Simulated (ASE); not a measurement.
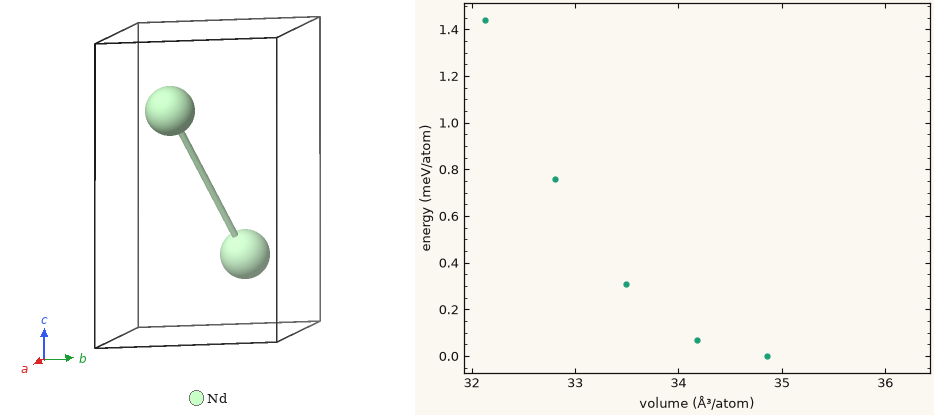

The picture above shows the energy against volume for Nd, space group P6_3/mmc (No. 194). The conventional cell is drawn beside the plot.

Starting cell:
```xyz
2
Lattice="3.6570 0.0000 0.0000 -1.8285 3.1671 0.0000 0.0000 0.0000 5.9020" Properties=species:S:1:pos:R:3 pbc="T T T"
Nd    1.8285    1.0557    4.4265
Nd    0.0000    2.1114    1.4755
```

Method: interatomic potential or force field; energies at scaled volumes of the given cell, shape and fractions fixed unless a setting frees them, counted from the fit's minimum, third-order Birch-Murnaghan fit (ASE ASE 3.29.0).

- method: Morse
- potentials: Morse

The points at volume 35.55 Å³/atom and 36.23 Å³/atom are left out of the plot. What values does the calculation give there?

| volume (Å³/atom) | energy (meV/atom) |
| --- | --- |
| 35.55 | 0.09 |
| 36.23 | 0.31 |

Note: pair parameters drawn not fitted; shape and atomic fractions are frozen while scaling, which makes layered, chain and framework solids too stiff.

The ASE run behind this took 1 s of wall time on one thread of Intel Xeon Platinum 8488C (Sapphire Rapids). The host was shared, so the time is rough.
